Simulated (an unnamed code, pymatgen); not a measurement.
# Which functional gets the lattice constants of BaZnPF right?

BaZnPF, tetragonal, space group P4/nmm (No. 129), a = 4.156 Å and c = 9.457 Å, as measured (doi:10.1039/b506031a). The cell and the atoms were relaxed at zero pressure with eight functionals in the unnamed code.

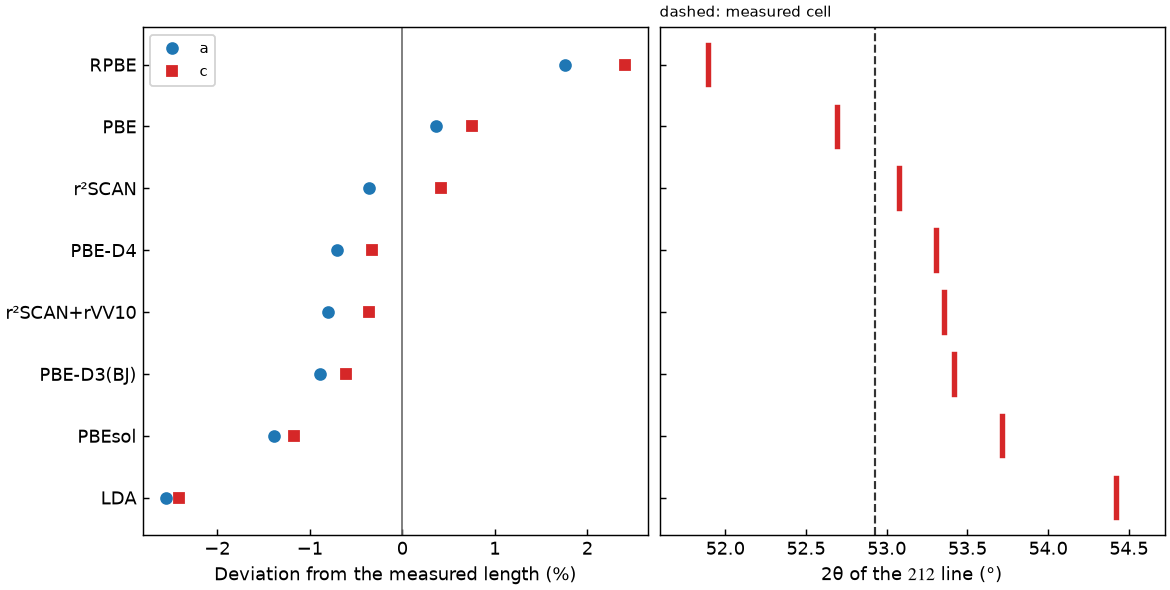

r²SCAN comes closest to the measured volume (−0.3 %); LDA gives the smallest cell (−7.3 %) and RPBE the largest (+6.0 %). LDA, PBEsol and PBE follow in their usual order: LDA binds most strongly, PBE least. The dispersion correction in PBE-D3(BJ) makes the cell's volume 3.8 % smaller than with PBE alone. In a powder pattern that matters: with Cu Kα radiation (1.5418 Å) the (212) line stands at 52.93° for the measured cell and between 51.90° and 54.42° for the computed ones. The computed cells leave out thermal expansion and zero-point motion, which usually make a real cell slightly larger; it was measured at 293 K.

| functional | a (Å) | c (Å) | volume (%) |
| --- | --- | --- | --- |
| measured | 4.156 | 9.457 |  |
| LDA | 4.050 | 9.229 | −7.3 |
| PBEsol | 4.099 | 9.346 | −3.9 |
| PBE-D3(BJ) | 4.119 | 9.400 | −2.4 |
| r²SCAN+rVV10 | 4.123 | 9.424 | −1.9 |
| PBE-D4 | 4.127 | 9.427 | −1.7 |
| r²SCAN | 4.141 | 9.497 | −0.3 |
| PBE | 4.171 | 9.529 | +1.5 |
| RPBE | 4.230 | 9.685 | +6.0 |

Run times and hardware (BaZnPF), all on 8 threads of Arm Neoverse V2, shared host:

| program | run | level | atoms | k-mesh | cutoff | wall time |
| --- | --- | --- | --- | --- | --- | --- |
| pymatgen | X-ray powder pattern | – | – | – | – | 1.6 s |
| unnamed code | cell relaxation | PBE | 8 | 7×7×3 | 420 eV | 16 s |
| unnamed code | cell relaxation | LDA | 8 | 7×7×3 | 420 eV | 14 s |
| unnamed code | cell relaxation | PBEsol | 8 | 7×7×3 | 420 eV | 15 s |
| unnamed code | cell relaxation | PBE-D3(BJ) | 8 | 7×7×3 | 420 eV | 15 s |
| unnamed code | cell relaxation | PBE-D4 | 8 | 7×7×3 | 420 eV | 17 s |
| unnamed code | cell relaxation | RPBE | 8 | 7×7×3 | 420 eV | 18 s |
| unnamed code | cell relaxation | r2SCAN | 8 | 7×7×3 | 500 eV | 20 s |
| unnamed code | cell relaxation | r2SCAN+rVV10 | 8 | 7×7×3 | 500 eV | 32 s |
